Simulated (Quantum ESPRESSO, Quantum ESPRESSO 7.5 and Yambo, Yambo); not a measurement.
**A GW chain in Yambo: CdS (Greenockite)**

Wanted: ground state, empty states, screening and self-energy for CdS (Greenockite).

Calculated with Quantum ESPRESSO 7.5 and Yambo 5.3.0; PBE and many-body steps on it, plane waves.

**The experiments to reproduce.**

- Gap 2.44 eV: direct optical gap from Tauc plot of (alpha h nu)^2; UV-Vis diffuse reflectance, Tauc plot; powder (hydrothermally grown snowflake-like CdS powder, without cocatalyst) (“Electric double layer-mediated polarization field for optimizing photogenerated carrier dynamics and thermodynamics”, 2023, pmc:10275871).

- Gap 2.5809 ± 0.0002 eV: A gap, Gamma7c-Gamma9v, natural isotopic composition; exciton reflectance; bulk crystal (natural CdS) (quoted in “Isotope dependence of band-gap energy”, 2008, arxiv:0807.2152).

- Gap 2.5963 ± 0.0002 eV: B gap, Gamma7c-Gamma7v, natural isotopic composition; exciton reflectance; bulk crystal (natural CdS) (quoted in “Isotope dependence of band-gap energy”, 2008, arxiv:0807.2152).

## Step 1: The structure

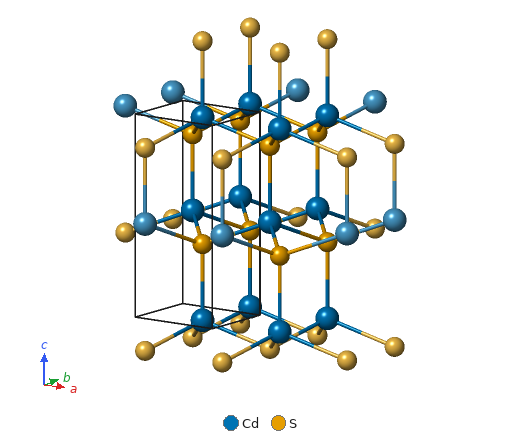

Start, viewed slightly off an axis; cadmium blue, sulfur orange. 2×2×1 cells are drawn. Some periodic images of atoms are drawn too.

The cell and positions come from the Crystallography Open Database and are kept as given unless a step says otherwise.

## Step 2: Ground state

This step: Quantum ESPRESSO 7.5; DFT, PBE, plane waves, norm-conserving pseudopotentials.

The ground-state density comes first.

Input file pw.in:

```
&control
  calculation = 'scf'
  prefix = 'x'
  outdir = 'o'
  pseudo_dir = 'pseudo'
/
&system
  ibrav = 0
  nat = 4
  ntyp = 2
  ecutwfc = 94.0
  nbnd = 32
  force_symmorphic = .true.
/
&electrons
  conv_thr = 1e-10
  electron_maxstep = 80
  mixing_beta = 0.5
/
ATOMIC_SPECIES
  Cd 112.41 Cd.upf
  S 32.06 S.upf
CELL_PARAMETERS angstrom
  4.1370000000 -0.0000000000 0.0000000000
  -2.0685000000 3.5827470955 0.0000000000
  0.0000000000 0.0000000000 6.7144000000
ATOMIC_POSITIONS crystal
  Cd 0.6666666667 0.3333333333 0.0000000000
  Cd 0.3333333333 0.6666666667 0.5000000000
  S 0.6666666667 0.3333333333 0.3750000000
  S 0.3333333333 0.6666666667 0.8750000000
K_POINTS automatic
  6 6 4 0 0 0
```

On the command line:

```bash
> OMP_NUM_THREADS=1 mpirun -n 8 pw.x -nk 8 -in pw.in > pw.out
```

Log:

```text
Program PWSCF v.7.5 starts

     This program is part of the open-source Quantum ESPRESSO suite
     for quantum simulation of materials; please cite
         "P. Giannozzi et al., J. Phys.:Condens. Matter 21 395502 (2009);
         "P. Giannozzi et al., J. Phys.:Condens. Matter 29 465901 (2017);
         "P. Giannozzi et al., J. Chem. Phys. 152 154105 (2020);
     in publications or presentations arising from this work. More details at
     Message from routine setup:
     using ibrav=0 with symmetry is DISCOURAGED, use correct ibrav instead

     G-vector sticks info

     bravais-lattice index     =            0
     lattice parameter (alat)  =       7.8178  a.u.
     unit-cell volume          =     671.5920 (a.u.)^3
     number of atoms/cell      =            4
     number of atomic types    =            2
     number of electrons       =        52.00
     number of Kohn-Sham states=           32
     kinetic-energy cutoff     =      94.0000  Ry
     charge density cutoff     =     376.0000  Ry
     scf convergence threshold =      1.0E-10
     mixing beta               =       0.5000
     number of iterations used =            8  plain     mixing
     Exchange-correlation= PBE
                           (   1   4   3   4   0   0   0)

     celldm(1)=   7.817797  celldm(2)=   0.000000  celldm(3)=   0.000000
     celldm(4)=   0.000000  celldm(5)=   0.000000  celldm(6)=   0.000000

     crystal axes: (cart. coord. in units of alat)
               a(1) = (   1.000000  -0.000000   0.000000 )
               a(2) = (  -0.500000   0.866025   0.000000 )
               a(3) = (   0.000000   0.000000   1.623012 )

     reciprocal axes: (cart. coord. in units 2 pi/alat)
               b(1) = (  1.000000  0.577350 -0.000000 )
               b(2) = (  0.000000  1.154701 -0.000000 )
               b(3) = ( -0.000000 -0.000000  0.616138 )
     Pseudo is Norm-conserving + core correction, Zval = 20.0
     Generated using ONCVPSP code by D. R. Hamann
     Using radial grid of 1368 points,  6 beta functions with:
     Pseudo is Norm-conserving + core correction, Zval =  6.0
     Generated using ONCVPSP code by D. R. Hamann
     Using radial grid of 1146 points,  6 beta functions with:
     Cd               20.00   112.41000     Cd( 1.00)
     S                 6.00    32.06000     S ( 1.00)

      6 Sym. Ops. (no inversion) found

   Cartesian axes

     site n.     atom                  positions (alat units)
         1        Cd     tau(   1) = (   0.5000000   0.2886751   0.0000000  )
         2        Cd     tau(   2) = (  -0.0000000   0.5773503   0.8115059  )
         3        S      tau(   3) = (   0.5000000   0.2886751   0.6086294  )
         4        S      tau(   4) = (  -0.0000000   0.5773503   1.4201354  )

     number of k points=    24
                       cart. coord. in units 2pi/alat
        k(    1) = (   0.0000000   0.0000000   0.0000000), wk =   0.0138889
        k(    2) = (   0.0000000   0.0000000   0.1540346), wk =   0.0277778
        k(    3) = (   0.0000000   0.0000000  -0.3080692), wk =   0.0138889
        k(    4) = (   0.0000000   0.1924501   0.0000000), wk =   0.0833333
        k(    5) = (   0.0000000   0.1924501   0.1540346), wk =   0.0833333
        k(    6) = (   0.0000000   0.1924501  -0.3080692), wk =   0.0833333
        k(    7) = (   0.0000000   0.3849002   0.0000000), wk =   0.0833333
        k(    8) = (   0.0000000   0.3849002   0.1540346), wk =   0.0833333
        k(    9) = (   0.0000000   0.3849002  -0.3080692), wk =   0.0833333
        k(   10) = (   0.0000000  -0.5773503   0.0000000), wk =   0.0416667
     [... 12 further rows ...]
        k(   23) = (   0.0000000  -0.3849002   0.1540346), wk =   0.0833333
        k(   24) = (  -0.1666667  -0.4811252   0.1540346), wk =   0.1666667

     Dense  grid:    82519 G-vectors     FFT dimensions: (  50,  50,  80)

     Initial potential from superposition of free atoms

     starting charge      51.9994, renormalised to      52.0000
     Starting wfcs are   28 randomized atomic wfcs +    4 random wfcs

     per-process dynamical memory:    69.0 Mb

     Self-consistent Calculation

     iteration #  1     ecut=    94.00 Ry     beta= 0.50

     Threshold (ethr) on eigenvalues was too large:
     Diagonalizing with lowered threshold

     total energy              =    -745.60171768 Ry
     estimated scf accuracy    <       0.24754499 Ry

     iteration #  2     ecut=    94.00 Ry     beta= 0.50

     total energy              =    -745.66523893 Ry
     estimated scf accuracy    <       0.02233529 Ry

     iteration #  3     ecut=    94.00 Ry     beta= 0.50

     total energy              =    -745.66853675 Ry
     estimated scf accuracy    <       0.00230240 Ry

     iteration #  4     ecut=    94.00 Ry     beta= 0.50

     total energy              =    -745.66868124 Ry
     estimated scf accuracy    <       0.00011106 Ry

     iteration #  5     ecut=    94.00 Ry     beta= 0.50

     total energy              =    -745.66869384 Ry
     estimated scf accuracy    <       0.00000444 Ry

     iteration #  6     ecut=    94.00 Ry     beta= 0.50

     total energy              =    -745.66869502 Ry
     estimated scf accuracy    <       0.00000055 Ry

     iteration #  7     ecut=    94.00 Ry     beta= 0.50

     total energy              =    -745.66869510 Ry
     estimated scf accuracy    <       0.00000006 Ry

     iteration #  8     ecut=    94.00 Ry     beta= 0.50

     total energy              =    -745.66869512 Ry
     estimated scf accuracy    <       0.00000006 Ry

     iteration #  9     ecut=    94.00 Ry     beta= 0.50

     total energy              =    -745.66869513 Ry
     estimated scf accuracy    <          1.4E-10 Ry

     iteration # 10     ecut=    94.00 Ry     beta= 0.50

     total energy              =    -745.66869513 Ry
     estimated scf accuracy    <          2.6E-10 Ry

     iteration # 11     ecut=    94.00 Ry     beta= 0.50

     total energy              =    -745.66869513 Ry
     estimated scf accuracy    <          1.0E-10 Ry

     iteration # 12     ecut=    94.00 Ry     beta= 0.50

     End of self-consistent calculation

          k = 0.0000 0.0000 0.0000 ( 10251 PWs)   bands (ev):

   -94.4090 -94.4089 -55.4734 -55.4734 -55.4732 -55.4732 -55.4732 -55.4726
    -5.4127  -4.9769  -0.7634  -0.7406  -0.7406  -0.6528  -0.6528  -0.3321
    -0.3321  -0.2402  -0.2402   0.1021   2.5541   6.1680   6.1680   6.8934
     6.9368   6.9368   8.1553   9.7404  13.3999  13.3999  13.7307  14.5084

          k = 0.0000 0.0000 0.1540 ( 10281 PWs)   bands (ev):

   -94.4090 -94.4089 -55.4734 -55.4734 -55.4732 -55.4732 -55.4732 -55.4727
    -5.3474  -5.0382  -0.7313  -0.7313  -0.7175  -0.6693  -0.6693  -0.3157
    -0.3157  -0.2506  -0.2506  -0.1730   3.1745   5.8990   6.2741   6.2741
     6.8170   6.8170   9.0411   9.8150  13.2483  13.4694  13.4694  14.0380

          k = 0.0000 0.0000-0.3081 ( 10360 PWs)   bands (ev):

   -94.4090 -94.4090 -55.4734 -55.4734 -55.4734 -55.4734 -55.4729 -55.4729
    -5.1908  -5.1908  -0.7038  -0.7038  -0.7038  -0.7038  -0.5359  -0.5359
    -0.2802  -0.2802  -0.2802  -0.2802   4.4695   4.4695   6.5387   6.5387
     6.5387   6.5387   9.7996   9.7996  13.1264  13.1265  13.7494  13.7494

          k = 0.0000 0.1925 0.0000 ( 10299 PWs)   bands (ev):

     [... further k-points ...]

     highest occupied, lowest unoccupied level (ev):     6.9368    8.1553

!    total energy              =    -745.66869513 Ry
     estimated scf accuracy    <          4.7E-12 Ry

     The total energy is the sum of the following terms:
     one-electron contribution =    -500.43563064 Ry
     hartree contribution      =     261.33160663 Ry
     xc contribution           =    -109.69435103 Ry
     ewald contribution        =    -396.87032009 Ry

     convergence has been achieved in  12 iterations

     XML data file, charge density, pseudopotentials, collected wavefunctions

=------------------------------------------------------------------------------=
   JOB DONE.
=------------------------------------------------------------------------------=
```

Wall time 30 s (8 MPI ranks of Arm Neoverse V2, shared host); peak memory 0.99 GiB; 3.3 min of CPU time.

This step gave:

```
total energy               : -10145.3394 eV
gap                        : 1.219 eV
k of the valence top       : 0, 0, 0
k of the conduction bottom : 0, 0, 0
least direct gap           : 1.219 eV
```

The gap is direct, at Γ.

## Step 3: Bands along the symmetry lines

Levels along a band path, at the cheap level, show where the edges lie and whether the meshes to come will hold them.

Input file pw.in:

```
&control
  calculation = 'bands'
  prefix = 'x'
  outdir = 'o'
  pseudo_dir = 'pseudo'
/
&system
  ibrav = 0
  nat = 4
  ntyp = 2
  ecutwfc = 94.0
  nbnd = 32
  force_symmorphic = .true.
/
&electrons
  conv_thr = 1e-9
  electron_maxstep = 80
  diago_full_acc = .true.
  diago_thr_init = 5e-6
/
ATOMIC_SPECIES
  Cd 112.41 Cd.upf
  S 32.06 S.upf
CELL_PARAMETERS angstrom
  4.1370000000 -0.0000000000 0.0000000000
  -2.0685000000 3.5827470955 0.0000000000
  0.0000000000 0.0000000000 6.7144000000
ATOMIC_POSITIONS crystal
  Cd 0.6666666667 0.3333333333 0.0000000000
  Cd 0.3333333333 0.6666666667 0.5000000000
  S 0.6666666667 0.3333333333 0.3750000000
  S 0.3333333333 0.6666666667 0.8750000000
K_POINTS crystal
  75
  0.00000000 0.00000000 0.00000000 1
  0.06250000 0.00000000 0.00000000 1
  0.12500000 0.00000000 0.00000000 1
  0.18750000 0.00000000 0.00000000 1
  0.25000000 0.00000000 0.00000000 1
  0.31250000 0.00000000 0.00000000 1
  0.37500000 0.00000000 0.00000000 1
  0.43750000 0.00000000 0.00000000 1
  0.50000000 0.00000000 0.00000000 1
  0.47916667 0.04166667 0.00000000 1
  0.45833333 0.08333333 0.00000000 1
  0.43750000 0.12500000 0.00000000 1
  0.41666666 0.16666666 0.00000000 1
  0.39583333 0.20833333 0.00000000 1
  0.37500000 0.25000000 0.00000000 1
  0.35416666 0.29166666 0.00000000 1
  0.33333333 0.33333333 0.00000000 1
  0.29166666 0.29166666 0.00000000 1
  0.25000000 0.25000000 0.00000000 1
  0.20833333 0.20833333 0.00000000 1
  0.16666666 0.16666666 0.00000000 1
  0.12500000 0.12500000 0.00000000 1
  0.08333333 0.08333333 0.00000000 1
  0.04166667 0.04166667 0.00000000 1
  0.00000000 0.00000000 0.00000000 1
  0.00000000 0.00000000 0.06250000 1
  0.00000000 0.00000000 0.12500000 1
  0.00000000 0.00000000 0.18750000 1
  0.00000000 0.00000000 0.25000000 1
  0.00000000 0.00000000 0.31250000 1
  0.00000000 0.00000000 0.37500000 1
  0.00000000 0.00000000 0.43750000 1
  0.00000000 0.00000000 0.50000000 1
  0.06250000 0.00000000 0.50000000 1
  0.12500000 0.00000000 0.50000000 1
  0.18750000 0.00000000 0.50000000 1
  0.25000000 0.00000000 0.50000000 1
  0.31250000 0.00000000 0.50000000 1
  0.37500000 0.00000000 0.50000000 1
  0.43750000 0.00000000 0.50000000 1
  0.50000000 0.00000000 0.50000000 1
  0.47916667 0.04166667 0.50000000 1
  0.45833333 0.08333333 0.50000000 1
  0.43750000 0.12500000 0.50000000 1
  0.41666666 0.16666666 0.50000000 1
  0.39583333 0.20833333 0.50000000 1
  0.37500000 0.25000000 0.50000000 1
  0.35416666 0.29166666 0.50000000 1
  0.33333333 0.33333333 0.50000000 1
  0.29166666 0.29166666 0.50000000 1
  0.25000000 0.25000000 0.50000000 1
  0.20833333 0.20833333 0.50000000 1
  0.16666666 0.16666666 0.50000000 1
  0.12500000 0.12500000 0.50000000 1
  0.08333333 0.08333333 0.50000000 1
  0.04166667 0.04166667 0.50000000 1
  0.00000000 0.00000000 0.50000000 1
  0.50000000 0.00000000 0.50000000 1
  0.50000000 0.00000000 0.43750000 1
  0.50000000 0.00000000 0.37500000 1
  0.50000000 0.00000000 0.31250000 1
  0.50000000 0.00000000 0.25000000 1
  0.50000000 0.00000000 0.18750000 1
  0.50000000 0.00000000 0.12500000 1
  0.50000000 0.00000000 0.06250000 1
  0.50000000 0.00000000 0.00000000 1
  0.33333333 0.33333333 0.50000000 1
  0.33333333 0.33333333 0.43750000 1
  0.33333333 0.33333333 0.37500000 1
  0.33333333 0.33333333 0.31250000 1
  0.33333333 0.33333333 0.25000000 1
  0.33333333 0.33333333 0.18750000 1
  0.33333333 0.33333333 0.12500000 1
  0.33333333 0.33333333 0.06250000 1
  0.33333333 0.33333333 0.00000000 1
```

Log:

```text
[banner, memory and clock lines left out]
Program PWSCF v.7.5 starts

     Atomic positions and unit cell read from directory:
     o/x.save/

     Message from routine setup:
     using ibrav=0 with symmetry is DISCOURAGED, use correct ibrav instead

     G-vector sticks info

     bravais-lattice index     =            0
     lattice parameter (alat)  =       7.8178  a.u.
     unit-cell volume          =     671.5920 (a.u.)^3
     number of atoms/cell      =            4
     number of atomic types    =            2
     number of electrons       =        52.00
     number of Kohn-Sham states=           32
     kinetic-energy cutoff     =      94.0000  Ry
     charge density cutoff     =     376.0000  Ry
     Exchange-correlation= PBE
                           (   1   4   3   4   0   0   0)

     celldm(1)=   7.817797  celldm(2)=   0.000000  celldm(3)=   0.000000
     celldm(4)=   0.000000  celldm(5)=   0.000000  celldm(6)=   0.000000

     crystal axes: (cart. coord. in units of alat)
               a(1) = (   1.000000  -0.000000   0.000000 )
               a(2) = (  -0.500000   0.866025   0.000000 )
               a(3) = (   0.000000   0.000000   1.623012 )

     reciprocal axes: (cart. coord. in units 2 pi/alat)
               b(1) = (  1.000000  0.577350 -0.000000 )
               b(2) = (  0.000000  1.154701 -0.000000 )
               b(3) = ( -0.000000 -0.000000  0.616138 )
     Pseudo is Norm-conserving + core correction, Zval = 20.0
     Generated using ONCVPSP code by D. R. Hamann
     Using radial grid of 1368 points,  6 beta functions with:
     Pseudo is Norm-conserving + core correction, Zval =  6.0
     Generated using ONCVPSP code by D. R. Hamann
     Using radial grid of 1146 points,  6 beta functions with:
     Cd               20.00   112.41000     Cd( 1.00)
     S                 6.00    32.06000     S ( 1.00)

      6 Sym. Ops. (no inversion) found

   Cartesian axes

     site n.     atom                  positions (alat units)
         1        Cd     tau(   1) = (   0.5000000   0.2886751   0.0000000  )
         2        Cd     tau(   2) = (  -0.0000000   0.5773503   0.8115059  )
         3        S      tau(   3) = (   0.5000000   0.2886751   0.6086294  )
         4        S      tau(   4) = (  -0.0000000   0.5773503   1.4201354  )

     number of k points=    75
                       cart. coord. in units 2pi/alat
        k(    1) = (   0.0000000   0.0000000   0.0000000), wk =   0.0266667
        k(    2) = (   0.0625000   0.0360844   0.0000000), wk =   0.0266667
        k(    3) = (   0.1250000   0.0721688   0.0000000), wk =   0.0266667
[...]
[... 63 further rows ...]
        k(   74) = (   0.3333333   0.5773503   0.0385087), wk =   0.0266667
        k(   75) = (   0.3333333   0.5773503   0.0000000), wk =   0.0266667

     Dense  grid:    82519 G-vectors     FFT dimensions: (  50,  50,  80)

     The potential is recalculated from file :
     o/x.save/charge-density

     Starting wfcs are   28 randomized atomic wfcs +    4 random wfcs

     Band Structure Calculation

     End of band structure calculation

          k = 0.0000 0.0000 0.0000 ( 10251 PWs)   bands (ev):

   -94.4090 -94.4090 -55.4734 -55.4734 -55.4733 -55.4733 -55.4732 -55.4726
    -5.4127  -4.9769  -0.7634  -0.7406  -0.7406  -0.6528  -0.6528  -0.3321
    -0.3321  -0.2403  -0.2403   0.1021   2.5541   6.1680   6.1680   6.8934
[...]
k = 0.0625 0.0361 0.0000 ( 10277 PWs)   bands (ev):

[...]
k = 0.1250 0.0722 0.0000 ( 10279 PWs)   bands (ev):

[...]
k = 0.3333 0.5774 0.0385 ( 10365 PWs)   bands (ev):

[...]
k = 0.3333 0.5774 0.0000 ( 10374 PWs)   bands (ev):

[...]
-0.3134  -0.2552   0.2380   0.2380   3.2662   3.2662   3.8492   5.0814
     5.0814   5.3223  11.5747  12.0445  12.0445  14.0947  14.3653  14.3653

     XML data file, pseudopotentials, collected wavefunctions
```

Wall time 25 s (8 MPI ranks); peak memory 0.81 GiB.

This step gave:

```yaml
gap: 1.219 eV
k_of_the_valence_top: 0, 0, 0
k_of_the_conduction_bottom: 0, 0, 0
least_direct_gap: 1.219 eV
```

The gap is 1.219 eV, as in the run before at this level.

Electronic bands along the path, in eV, zero at the top of the highest filled band:

```
    point  band 23  band 24  band 25  band 26  band 27  band 28  band 29  band 30
        Γ    -0.77    -0.04     0.00     0.00     1.22     2.80     6.46     6.46
        M    -2.65    -1.88    -1.30    -0.74     3.73     3.89     5.11     6.41
        K    -3.09    -1.86    -1.86    -1.61     4.64     5.11     5.11     7.16
        Γ    -0.77    -0.04     0.00     0.00     1.22     2.80     6.46     6.46
        A    -0.40    -0.40    -0.40    -0.40     2.86     2.86     6.19     6.19
        L    -1.34    -1.34    -1.33    -1.33     3.49     3.49     5.39     5.39
        H    -2.41    -2.41    -1.12    -1.12     4.41     4.41     6.10     6.10
        A    -0.40    -0.40    -0.40    -0.40     2.86     2.86     6.19     6.19
jump to L    -1.34    -1.34    -1.33    -1.33     3.49     3.49     5.39     5.39
        M    -2.65    -1.88    -1.30    -0.74     3.73     3.89     5.11     6.41
jump to H    -2.41    -2.41    -1.12    -1.12     4.41     4.41     6.10     6.10
        K    -3.09    -1.86    -1.86    -1.61     4.64     5.11     5.11     7.16
```

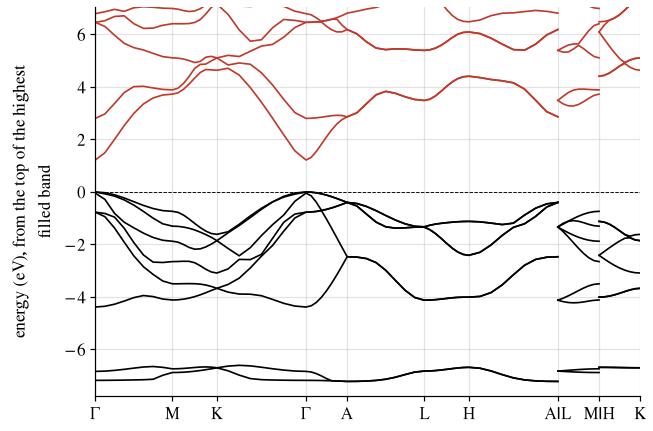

Electronic bands along the path; lines of filled and empty bands in two colours.

(Continued in part 2 of 3.)

[Paths, hosts, dates, memory and timing lines, banners, echoed tables and standing remarks are left out of the program output.]

[Logs are printed without paths, hosts, clocks, repeated set-up lines and the standing remarks that a program may print on its own settings, such as how far it seeks lower states.]

[Runs of the session that timed out or met a known fault of the program may be left out.]

[Hosts, paths, dates, database ids (printed as entryN), source tags and the programs' standing remarks are cut or masked in the printed files.]
